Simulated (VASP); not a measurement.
# GaN: electron bands

GaN, hexagonal, space group P6₃mc (No. 186); a = 3.189 Å and c = 5.186 Å. These bands were calculated in VASP with the TB-mBJ functional (a plane-wave cutoff of 460 eV and 9 × 9 × 4 k-points). Dots are the computed points. Zero is the top of the valence band.

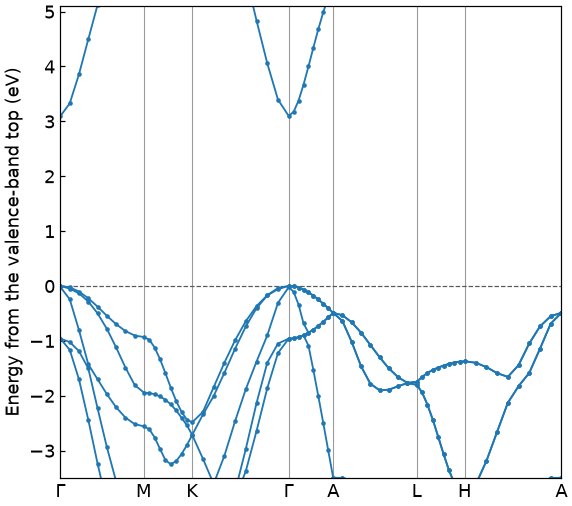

Both band edges lie at Γ on this path. The smallest gap on the path, 3.10 eV, is a vertical one to within 0.01 eV.

| point | highest filled (eV) | lowest empty (eV) | difference (eV) |
| --- | --- | --- | --- |
| Γ | 0.00 | 3.10 | 3.10 |
| M | −0.93 | 6.50 | 7.43 |
| K | −2.48 | 6.54 | 9.02 |
| A | −0.49 | 5.47 | 5.96 |
| L | −1.75 | 5.76 | 7.50 |
| H | −1.37 | 7.77 | 9.14 |

Some of these levels lie outside the frame of the plot.

Measured cost: 1.8 min on 8 MPI ranks of Intel Xeon 6975P-C (Granite Rapids), shared host (VASP, SCF and bands, TB-mBJ, GaN, 4 atoms, k-mesh 9×9×4, cutoff 460 eV).
